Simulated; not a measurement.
# Real and imaginary parts of ε for NaH

NaH (space group Fm3̄m, No. 225), a = 4.880 Å. The run used r²SCAN, from independent transitions between the bands, on a mesh of 11 × 11 × 11 k-points, with Gaussian lines of 0.17 eV full width.

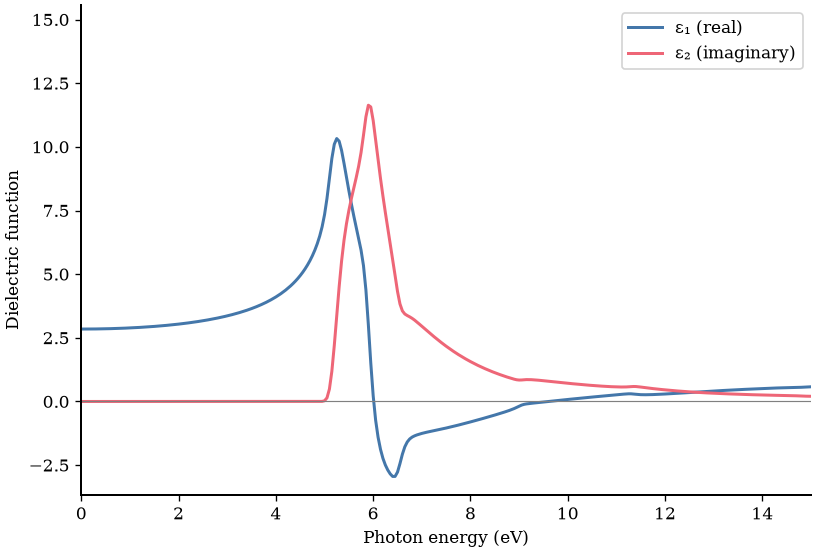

With the ions held still, the dielectric constant at zero frequency is 2.84; its root, 1.69, is the refractive index between the lattice vibrations and the gap. ε₂ is largest at 5.9 eV, where it reaches 11.6. Between 6.0 and 9.6 eV ε₁ is negative; at normal incidence a surface reflects 17 to 48 % of that light. The smallest vertical gap on the mesh is 5.24 eV.

Small bumps, above all near the onset, can be left over from the k-mesh. No excitons are included, and in a crystal with so wide a gap they dominate the measured onset. Local fields are left out too. The smallest gap of all, 4.31 eV on the mesh, is indirect; the weak absorption that sets in there needs phonons and is missing here. r²SCAN as a rule gives too small gaps, so direct absorption probably starts at a higher energy in the real crystal.

Values given without a source come from calculations.

Cost of the run (SCF and optical response, r2SCAN, NaH, 2 atoms, k-mesh 8×8×8, cutoff 500 eV, dense mesh 11×11×11): 12 s of wall time on 2 threads of Arm Neoverse V1, shared host.
